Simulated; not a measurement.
# Sb on the Zn site in ZnO: how the atoms around it move

Sb on the Zn site in ZnO, a crystal with space group P6₃mc: charge state −1, in a supercell of 72 atoms whose total spin moment was set to 2 μB. The atoms were relaxed with r²SCAN.

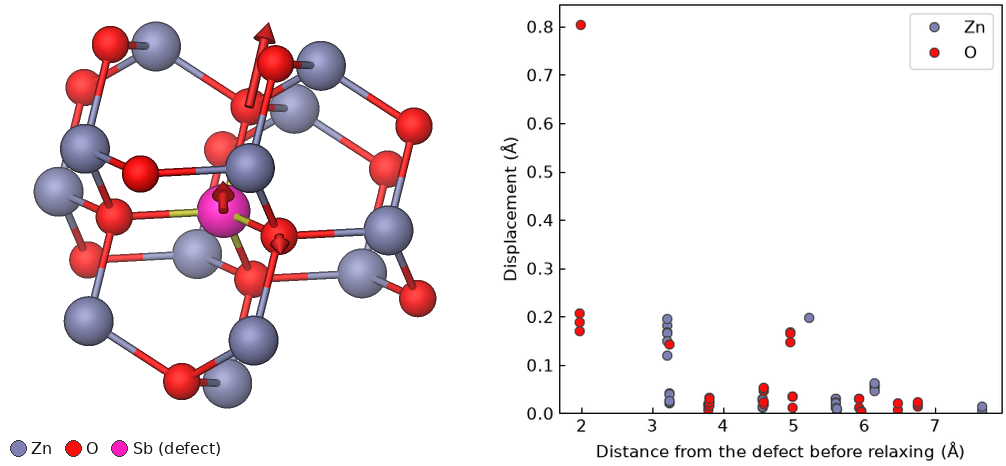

Left: the surroundings of the defect before relaxing, with arrows 2 times as long as the displacements. Right: how far each other atom moves.

The nearest neighbours of the Sb atom are four O. Their distance from it grows from 1.97 to 2.29 Å on average. They don't all do so alike: afterwards they lie between 2.12 and 2.48 Å away. Sb itself leaves the site's centre by 0.35 Å. The largest displacement of another atom is 0.81 Å; beyond 4.9 Å, half the shortest distance between a defect and its periodic image, no atom moves by more than 0.20 Å.

Measured cost: 14 min on 4 threads of Arm Neoverse V2, shared host (relaxation of atoms, r2SCAN, spin-polarised, Zn35SbO36, 72 atoms, charge -1, k-mesh 1×1×1, cutoff 500 eV).
